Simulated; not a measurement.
# Vibrational modes of ZnCdS₂

ZnCdS₂ in the trigonal space group P3m1. Drawn are two of the zone-centre modes. The arrows give direction and relative size of each atom's displacement. Modes computed with LDA by linear response on a 2 × 2 × 2 mesh of wavevectors (a plane-wave cutoff of 420 eV and 12 × 12 × 6 k-points), at the computed lattice constants.

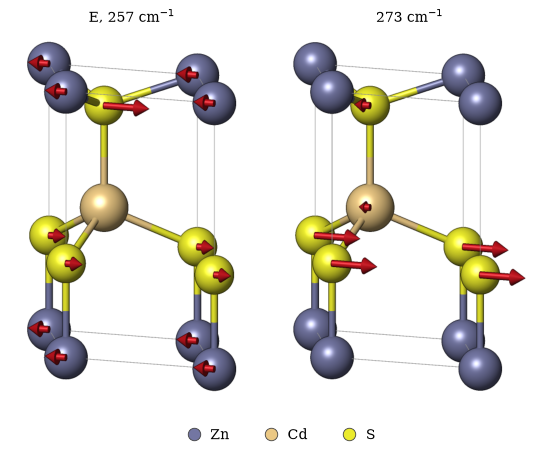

The E mode at 257 cm⁻¹ is twofold, so the motion can also point elsewhere; in it S has 70 % of the kinetic energy. The mode at 273 cm⁻¹ is twofold, so the motion can also point elsewhere; in it S has 82 % of the kinetic energy. It absorbs infrared light. For polar vibrations these are the transverse frequencies; the longitudinal partner, which the crystal's own electric field lifts, lies higher.

Whether ZnCdS₂ takes this structure at room conditions isn't tested here.

The run (DFPT phonons, LDA, ZnCdS2, 4 atoms, k-mesh 12×12×6, cutoff 420 eV, q-mesh 2×2×2) took 5.9 min on 4 threads of Intel Xeon 6975P-C (Granite Rapids), shared host.
